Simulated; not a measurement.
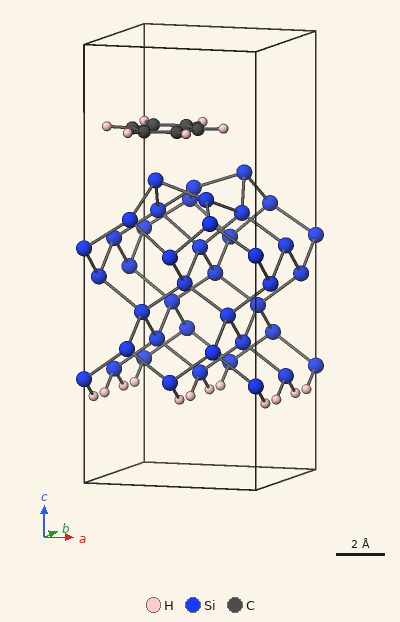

The input geometry (ball-and-stick view of the cell of the calculation, with the vacuum cut short, seen slightly off an axis). An atom can appear more than once, as a periodic image.

## Run report: C$_{3}$H$_{7}$Si$_{14}$, geometry relaxation (part 1 of 4)

- system: C$_{3}$H$_{7}$Si$_{14}$ (slab, 48 atoms in the cell)
- method: DFT PBE+D3(BJ), scalar-relativistic, plane waves, PAW, no spin polarisation

The structure derives from an entry of the Crystallography Open Database. The input holds or restrains some coordinates. Forces given for the steps count only the free coordinates.

## Input
```yaml
crystal:
  lattice:
    - [7.6671912422, 0.0, 0.0]
    - [0.0, 7.6671912422, 0.0]
    - [0.0, 0.0, 28.14261038]
  atoms:
    - { symbol: H, position: [0.5, 0.3413258569, 0.3020331052] }
    - { symbol: H, position: [0.5, 0.6586741431, 0.3020331052] }
    - { symbol: H, position: [0.5, 0.8413258569, 0.3020331052] }
    - { symbol: H, position: [0.5, 0.1586741431, 0.3020331052] }
    - { symbol: H, position: [0.0, 0.6586741431, 0.3020331052] }
    - { symbol: H, position: [0.0, 0.3413258569, 0.3020331052] }
    - { symbol: H, position: [0.0, 0.1586741431, 0.3020331052] }
    - { symbol: H, position: [0.0, 0.8413258569, 0.3020331052] }
    - { symbol: Si, position: [0.5, 0.5, 0.3326033325] }
    - { symbol: Si, position: [0.5, 0.0, 0.3326033325] }
    - { symbol: Si, position: [0.0, 0.5, 0.3326033325] }
    - { symbol: Si, position: [0.0, 0.0, 0.3326033325] }
    - { symbol: Si, position: [0.75, 0.5, 0.3807644915] }
    - { symbol: Si, position: [0.75, 0.0, 0.3807644915] }
    - { symbol: Si, position: [0.25, 0.5, 0.3807644915] }
    - { symbol: Si, position: [0.25, 0.0, 0.3807644915] }
    - { symbol: Si, position: [0.75, 0.75, 0.4289256504] }
    - { symbol: Si, position: [0.75, 0.25, 0.4289256504] }
    - { symbol: Si, position: [0.25, 0.75, 0.4289256504] }
    - { symbol: Si, position: [0.25, 0.25, 0.4289256504] }
    - { symbol: Si, position: [0.0013273716, 0.75, 0.479624046] }
    - { symbol: Si, position: [-0.0013273716, 0.25, 0.479624046] }
    - { symbol: Si, position: [0.501219545, 0.75, 0.474730129] }
    - { symbol: Si, position: [0.498780455, 0.25, 0.474730129] }
    - { symbol: Si, position: [0.0, 0.0, 0.5298080755] }
    - { symbol: Si, position: [0.0, 0.5, 0.5298080755] }
    - { symbol: Si, position: [0.5, 0.0, 0.5214831611] }
    - { symbol: Si, position: [0.5, 0.5, 0.5214831611] }
    - { symbol: Si, position: [0.2614780158, 0.0155182303, 0.5753244162] }
    - { symbol: Si, position: [0.2614780158, 0.4844817697, 0.5753244162] }
    - { symbol: Si, position: [0.7385219842, -0.0155182303, 0.5753244162] }
    - { symbol: Si, position: [0.7385219842, 0.5155182303, 0.5753244162] }
    - { symbol: Si, position: [0.3296795209, 0.25, 0.6281878976] }
    - { symbol: Si, position: [0.3763133779, 0.75, 0.6019185414] }
    - { symbol: Si, position: [0.6236866221, 0.25, 0.6019185414] }
    - { symbol: Si, position: [0.6703204791, 0.75, 0.6281878976] }
    - { symbol: C, position: [0.2634028309, 0.0516344618, 0.712757167] }
    - { symbol: C, position: [0.3807666969, -0.0882479741, 0.712757167] }
    - { symbol: C, position: [0.560590373, -0.0565491026, 0.712757167] }
    - { symbol: C, position: [0.6230501831, 0.1150322048, 0.712757167] }
    - { symbol: C, position: [0.505686317, 0.2549146408, 0.712757167] }
    - { symbol: C, position: [0.3258626409, 0.2232157693, 0.712757167] }
    - { symbol: H, position: [0.1233972545, 0.0269546262, 0.7145338323] }
    - { symbol: H, position: [0.3321372734, -0.2218362778, 0.7145338323] }
    - { symbol: H, position: [0.6519665259, -0.1654575706, 0.7145338323] }
    - { symbol: H, position: [0.7630557595, 0.1397120405, 0.7145338323] }
    - { symbol: H, position: [0.5543157406, 0.3885029445, 0.7145338323] }
    - { symbol: H, position: [0.2344864881, 0.3321242373, 0.7145338323] }
basis:
  ecutwfc: 420
kpoints:
  mp_grid: { grid: [4, 4, 1] }
hamiltonian:
  xc: pbe
  dispersion: d3bj
scf:
  occupations: { method: gaussian, width: 0.05 }
output:
  forces: true
  eigenvalues: true
  write_density: true
  write_potential: true
  elf: true
  volumetric_format: npy
relax:
  adjacent_minimum: "off"
  f_tol: 0.03
  max_steps: 70
  constraints:
    - { sites: [0, 1, 2, 3, 4, 5, 6, 7, 8, 9, 10, 11, 12, 13, 14, 15, 16, 17, 18, 19] }
efield:
  axis: 3
  dipole_correction: true
```

Hardware: 8 threads of Intel Xeon @ 2.50GHz (Skylake/Cascade Lake), 189 GiB of memory available, shared host.

Command:
```bash
dft run input.yaml --threads 8 --pin off --max-ram 22528MiB --backend cpu --events-out ev --progress --plain --runs-dir out
```

## Output
```
Engine: dft, x86_64-unknown-linux-gnu
Pseudopotentials: kind: paw
Pseudopotential: H, paw, valence charge 1, recommended cutoff 420 eV (normal), H.paw
Pseudopotential: Si, paw, valence charge 4, recommended cutoff 420 eV (normal), Si.paw
Pseudopotential: C, paw, valence charge 4, recommended cutoff 420 eV (normal), C.paw
Functional definition: PBE
  parameter kappa = 0.804
  parameter beta = 0.06672455060314922
  exchange = pbe_x(kappa = kappa, mu = beta*pi^2/3)
  correlation = pbe_c(beta = beta)
Crystal: 48 atoms, lattice volume = 1654.386 Å³
Basis set: ecut = 420 eV, 32331 PW (Γ), exchange–correlation on 108×108×384 points (8 copies of the dense FFT grid, shifted against one another)
Bands: 123, of which v1, the nominal top of the filled ones, is band 75 counted from 1 (74 counted from 0)
Symmetry: 1 space group operations
Space group: P1 (ITA 1), of the structure as read, at distance tolerance 1.2e-4 Å
k-points: 10 of 16 (time reversal used)
Non-local potential: H, projectors of the file, l = 0: 2, l = 1: 1
Non-local potential: Si, projectors of the file, l = 0: 2, l = 1: 2, l = 2: 2
Non-local potential: C, projectors of the file, l = 0: 2, l = 1: 2, l = 2: 1
PAW form: soft (Blöchl's): semilocal exchange-correlation on the pseudo side does not see the compensation charge
PAW one-centre angular grid: H, 110 points (default); XC on 64 Gauss nodes
PAW one-centre angular grid: Si, 110 points (default); XC on 64 Gauss nodes
PAW one-centre angular grid: C, 110 points (default); XC on 64 Gauss nodes
Initial density: superposition of atomic densities (neutral atoms: chi_scale 0, normalization atom), corrected by the library's trained network
Initial wavefunctions: pseudopotential atomic-orbital guess
Functional: x = pbe(κ = 0.804, μ = 0.2195149727645171), c = pbe(β = 0.06672455060314922)
SCF iter   1: F=—  HF=-19531.575958 eV  |F-HF|=—  |Δ(HF+E_count)|=         —  Δρ=2.32e-3  dr2=3.83e-1  ethr=1.77e-3  p=-0.080 e·Å  D=-8.70e-3 V/Å  ΔV_dip=0.24 eV  dr2_dipole=1.30e-1  V_vac-E_F(+/−)=4.21/3.97 eV  ⟨swp⟩=7.8  Hψ=6738  notcnv=0  defer=282
efield: sawtooth ramp at fractional position 0.9583 (placed from the atoms, in the widest stretch of the axis that holds none; the zero of the levels goes with the place), width 0.1000; the density the first Hamiltonian is built on has a dipole p = -0.080 e·Å; the dipole correction subtracts the counter field D = -8.70e-3 V/Å, which shifts the + side's vacuum level by +0.24 eV against the − side's; the planar-averaged density in the ramp window peaks in size at 2.0e-5 e/Å³
preconditioner: auto → LDOS  [metal: Δε(μ)=0.018 eV  Ē_g=8.932 eV  σ=0.050 eV  W_gap=0.20  n_scr=156 (ndim 8)  ℏωp=11.1 eV  f_vac=0.515  D(μ)=4.20/eV (n_scr^D=6)  β→1.0]
SCF iter   2: F=—  HF=-19531.931766 eV  |F-HF|=—  |Δ(HF+E_count)|=   3.56e-1  Δρ=3.56e-3  dr2=2.65e0  ethr=2.55e-4  p=0.594 e·Å  D=6.50e-2 V/Å  ΔV_dip=-1.83 eV  dr2_dipole=5.30e-1  V_vac-E_F(+/−)=3.53/5.35 eV  ⟨swp⟩=3.3  Hψ=2266  notcnv=0  defer=424  recentre
SCF iter   3: F=—  HF=-19531.529111 eV  |F-HF|=—  |Δ(HF+E_count)|=   4.03e-1  Δρ=1.15e-3  dr2=1.32e-1  ethr=2.55e-4  p=0.051 e·Å  D=5.56e-3 V/Å  ΔV_dip=-0.16 eV  dr2_dipole=5.76e-2  V_vac-E_F(+/−)=3.91/4.06 eV  ⟨swp⟩=3.6  Hψ=1987  notcnv=0  defer=421
SCF iter   4: F=—  HF=-19531.506357 eV  |F-HF|=—  |Δ(HF+E_count)|=   2.28e-2  Δρ=4.08e-4  dr2=8.04e-3  ethr=8.81e-5  p=0.201 e·Å  D=2.20e-2 V/Å  ΔV_dip=-0.62 eV  dr2_dipole=6.22e-4  V_vac-E_F(+/−)=3.69/4.30 eV  ⟨swp⟩=2.4  Hψ=1545  notcnv=0  defer=419
SCF iter   5: F=—  HF=-19531.506300 eV  |F-HF|=—  |Δ(HF+E_count)|=   5.70e-5  Δρ=2.56e-4  dr2=3.26e-3  ethr=5.36e-6  p=0.218 e·Å  D=2.38e-2 V/Å  ΔV_dip=-0.67 eV  dr2_dipole=4.28e-5  V_vac-E_F(+/−)=3.64/4.31 eV  ⟨swp⟩=2.1  Hψ=1648  notcnv=0  defer=417
SCF iter   6: F=—  HF=-19531.506055 eV  |F-HF|=—  |Δ(HF+E_count)|=   2.46e-4  Δρ=1.73e-4  dr2=1.31e-3  ethr=2.18e-6  p=0.223 e·Å  D=2.44e-2 V/Å  ΔV_dip=-0.69 eV  dr2_dipole=3.36e-6  V_vac-E_F(+/−)=3.62/4.31 eV  ⟨swp⟩=2.0  Hψ=1179  notcnv=0  defer=417
SCF iter   7: F=—  HF=-19531.505924 eV  |F-HF|=—  |Δ(HF+E_count)|=   1.31e-4  Δρ=8.95e-5  dr2=3.33e-4  ethr=8.72e-7  p=0.225 e·Å  D=2.46e-2 V/Å  ΔV_dip=-0.69 eV  dr2_dipole=8.54e-11  V_vac-E_F(+/−)=3.61/4.31 eV  ⟨swp⟩=2.0  Hψ=1161  notcnv=0  defer=417
SCF iter   8: F=—  HF=-19531.505879 eV  |F-HF|=—  |Δ(HF+E_count)|=   4.47e-5  Δρ=4.25e-5  dr2=7.11e-5  ethr=2.22e-7  p=0.225 e·Å  D=2.47e-2 V/Å  ΔV_dip=-0.69 eV  dr2_dipole=1.46e-7  V_vac-E_F(+/−)=3.61/4.31 eV  ⟨swp⟩=2.5  Hψ=1566  notcnv=0  defer=417
SCF iter   9: F=-19531.505877 eV  HF=-19531.505883 eV  |F-HF|=6.11e-6  |Δ(HF+E_count)|=   3.94e-6  Δρ=2.08e-5  dr2=1.91e-5  ethr=1.50e-8  p=0.227 e·Å  D=2.48e-2 V/Å  ΔV_dip=-0.70 eV  dr2_dipole=1.88e-7  V_vac-E_F(+/−)=3.61/4.31 eV  ⟨swp⟩=30.8  Hψ=16494  notcnv=0
WARN: dispersion: an atom stands within reach of a switch of its C6 between two reference coordination numbers of its element: through that C6 alone, e_disp changes by 0.025 eV or more while the distances to its neighbours run over a stretch of 0.05 Å that contains this geometry (sites counted from 0 in the run's list of atoms or, in a supercell that it derives, in that cell's: here a list of 48) — site 32 (Si): coordination number 3.574 (about 3.36 to 3.79 with every neighbour 0.05 Å farther or nearer), switch near 3.404 between the references 3.868 (weight 0.78) and 2.941 (weight 0.22), e_disp changing by some 0.04 eV; site 33 (Si): coordination number 3.324 (about 3.18 to 3.47 with every neighbour 0.05 Å farther or nearer), switch near 3.404 between the references 2.941 (weight 0.64) and 3.868 (weight 0.36), e_disp changing by some 0.03 eV; site 34 (Si): coordination number 3.340 (about 3.19 to 3.49 with every neighbour 0.05 Å farther or nearer), switch near 3.404 between the references 2.941 (weight 0.62) and 3.868 (weight 0.38), e_disp changing by some 0.03 eV; some 0.09 eV in sum. This is how the published method behaves, and the energy and the forces stay consistent. Where you compare this geometry's total energy with another's, compare their components.e_disp too, and, where the geometries are yours to choose, keep both on one side of the switch, which a site's coordination number tells: a relaxation that ends in reach of it can search the other side under relax.adjacent_minimum: search, except where no move that the cell, the constraints and the symmetry allow carries the atom there
SCF 1 converged in 9 iterations: F = -19531.505877 eV  dr2 = 1.91e-5
  greatest PAW one-centre occupation: 0.684 electrons in one spin orbital (limit 2), on the Si atom at site 32 (counted from 0), in its partial waves of l = 0
relax step   1: F+E_penalty+E_count = -19531.50587712 eV  Δ(F+E_penalty+E_count) = +0.000e0 eV  max|allowed force component| = 1.936e0 eV/Å  Δτ_max = 0.0000 Å  (9 SCF iters, dr2 threshold 2.25e-5 eV, accepted)
Initial density: handed on by an earlier stage of this run
Initial wavefunctions: those handed on with the density
iter 1 solved again at ethr=4.63e-4 eV; its pass at ethr=3.10e-3 eV (dr2=6.94e-1 eV) is discarded
SCF iter   1: F=—  HF=-19532.162689 eV  |F-HF|=—  |Δ(HF+E_count)|=         —  Δρ=7.51e-3  dr2=7.00e-1  ethr=4.63e-4  p=0.227 e·Å  D=2.48e-2 V/Å  ΔV_dip=-0.70 eV  dr2_dipole=2.42e-2  V_vac-E_F(+/−)=3.71/4.41 eV  ⟨swp⟩=1.7  Hψ=4443  notcnv=0  defer=422
efield: sawtooth ramp at fractional position 0.9583 (handed on by an earlier solve), width 0.1000; the density the first Hamiltonian is built on has a dipole p = 0.227 e·Å; the dipole correction subtracts the counter field D = 2.48e-2 V/Å, which shifts the + side's vacuum level by -0.70 eV against the − side's; the planar-averaged density in the ramp window peaks in size at 3.0e-6 e/Å³
preconditioner: auto → LDOS  [metal: Δε(μ)=0.057 eV  Ē_g=8.949 eV  σ=0.050 eV  W_gap=0.46  n_scr=156 (ndim 8)  ℏωp=11.1 eV  f_vac=0.517  D(μ)=4.74/eV (n_scr^D=6)  β→1.0]
SCF iter   2: F=—  HF=-19532.087113 eV  |F-HF|=—  |Δ(HF+E_count)|=   7.56e-2  Δρ=3.43e-3  dr2=3.63e-1  ethr=4.63e-4  p=0.056 e·Å  D=6.17e-3 V/Å  ΔV_dip=-0.17 eV  dr2_dipole=5.57e-4  V_vac-E_F(+/−)=4.18/4.35 eV  ⟨swp⟩=4.4  Hψ=2363  notcnv=0  defer=428
SCF iter   3: F=—  HF=-19531.975336 eV  |F-HF|=—  |Δ(HF+E_count)|=   1.12e-1  Δρ=6.10e-4  dr2=1.52e-2  ethr=2.42e-4  p=0.141 e·Å  D=1.54e-2 V/Å  ΔV_dip=-0.43 eV  dr2_dipole=3.73e-5  V_vac-E_F(+/−)=3.93/4.36 eV  ⟨swp⟩=2.7  Hψ=2181  notcnv=0  defer=425
SCF iter   4: F=—  HF=-19531.975416 eV  |F-HF|=—  |Δ(HF+E_count)|=   7.95e-5  Δρ=3.32e-4  dr2=1.36e-2  ethr=1.02e-5  p=0.111 e·Å  D=1.21e-2 V/Å  ΔV_dip=-0.34 eV  dr2_dipole=7.96e-4  V_vac-E_F(+/−)=3.96/4.30 eV  ⟨swp⟩=2.0  Hψ=1588  notcnv=0  defer=425
SCF iter   5: F=—  HF=-19531.973226 eV  |F-HF|=—  |Δ(HF+E_count)|=   2.19e-3  Δρ=1.30e-4  dr2=7.21e-4  ethr=9.08e-6  p=0.129 e·Å  D=1.42e-2 V/Å  ΔV_dip=-0.40 eV  dr2_dipole=1.56e-4  V_vac-E_F(+/−)=3.96/4.36 eV  ⟨swp⟩=2.0  Hψ=1261  notcnv=0  defer=425
SCF iter   6: F=—  HF=-19531.973155 eV  |F-HF|=—  |Δ(HF+E_count)|=   7.17e-5  Δρ=5.92e-5  dr2=1.45e-4  ethr=4.81e-7  p=0.123 e·Å  D=1.35e-2 V/Å  ΔV_dip=-0.38 eV  dr2_dipole=9.70e-7  V_vac-E_F(+/−)=3.97/4.35 eV  ⟨swp⟩=2.0  Hψ=1606  notcnv=0  defer=425
SCF iter   7: F=-19531.973138 eV  HF=-19531.973159 eV  |F-HF|=2.02e-5  |Δ(HF+E_count)|=   3.76e-6  Δρ=3.38e-5  dr2=4.61e-5  ethr=6.67e-8  p=0.124 e·Å  D=1.36e-2 V/Å  ΔV_dip=-0.38 eV  dr2_dipole=3.95e-7  V_vac-E_F(+/−)=3.97/4.35 eV  ⟨swp⟩=23.0  Hψ=14353  notcnv=0
WARN: dispersion: an atom stands within reach of a switch of its C6 between two reference coordination numbers of its element: through that C6 alone, e_disp changes by 0.025 eV or more while the distances to its neighbours run over a stretch of 0.05 Å that contains this geometry (sites counted from 0 in the run's list of atoms or, in a supercell that it derives, in that cell's: here a list of 48) — site 33 (Si): coordination number 3.321 (about 3.18 to 3.46 with every neighbour 0.05 Å farther or nearer), switch near 3.404 between the references 2.941 (weight 0.65) and 3.868 (weight 0.35), e_disp changing by some 0.03 eV; site 34 (Si): coordination number 3.344 (about 3.20 to 3.49 with every neighbour 0.05 Å farther or nearer), switch near 3.404 between the references 2.941 (weight 0.61) and 3.868 (weight 0.39), e_disp changing by some 0.03 eV; some 0.05 eV in sum. This is how the published method behaves, and the energy and the forces stay consistent. Where you compare this geometry's total energy with another's, compare their components.e_disp too, and, where the geometries are yours to choose, keep both on one side of the switch, which a site's coordination number tells: a relaxation that ends in reach of it can search the other side under relax.adjacent_minimum: search, except where no move that the cell, the constraints and the symmetry allow carries the atom there
SCF 2 converged in 7 iterations: F = -19531.973138 eV  dr2 = 4.61e-5
[... from here on the iterations of each SCF are left out, up to the last one ...]
relax step   2: F+E_penalty+E_count = -19531.97313830 eV  Δ(F+E_penalty+E_count) = -4.673e-1 eV  max|allowed force component| = 8.557e-1 eV/Å  Δτ_max = 0.1951 Å  (7 SCF iters, dr2 threshold 1.00e-4 eV, accepted)
[... from here on the SCF iterations and repeated set-up lines of each step are left out, up to the last step ...]
SCF 3 converged in 6 iterations: F = -19532.110252 eV  dr2 = 3.36e-5
relax step   3: F+E_penalty+E_count = -19532.11025167 eV  Δ(F+E_penalty+E_count) = -1.371e-1 eV  max|allowed force component| = 5.452e-1 eV/Å  Δτ_max = 0.1901 Å  (6 SCF iters, dr2 threshold 4.58e-5 eV, accepted)
SCF 4 converged in 7 iterations: F = -19532.192002 eV  dr2 = 5.33e-6
relax step   4: F+E_penalty+E_count = -19532.19200151 eV  Δ(F+E_penalty+E_count) = -8.175e-2 eV  max|allowed force component| = 2.817e-1 eV/Å  Δτ_max = 0.1932 Å  (7 SCF iters, dr2 threshold 5.81e-5 eV, accepted)
SCF 5 converged in 7 iterations: F = -19532.213485 eV  dr2 = 9.47e-6
relax step   5: F+E_penalty+E_count = -19532.21348503 eV  Δ(F+E_penalty+E_count) = -2.148e-2 eV  max|allowed force component| = 1.829e-1 eV/Å  Δτ_max = 0.2000 Å  (7 SCF iters, dr2 threshold 2.12e-5 eV, accepted)
SCF 6 converged in 9 iterations: F = -19532.246472 eV  dr2 = 7.10e-8
relax step   6: F+E_penalty+E_count = -19532.24647160 eV  Δ(F+E_penalty+E_count) = -3.299e-2 eV  max|allowed force component| = 1.460e-1 eV/Å  Δτ_max = 0.1312 Å  (9 SCF iters, dr2 threshold 8.93e-6 eV, accepted)
SCF 7 converged in 7 iterations: F = -19532.259824 eV  dr2 = 8.61e-7
```
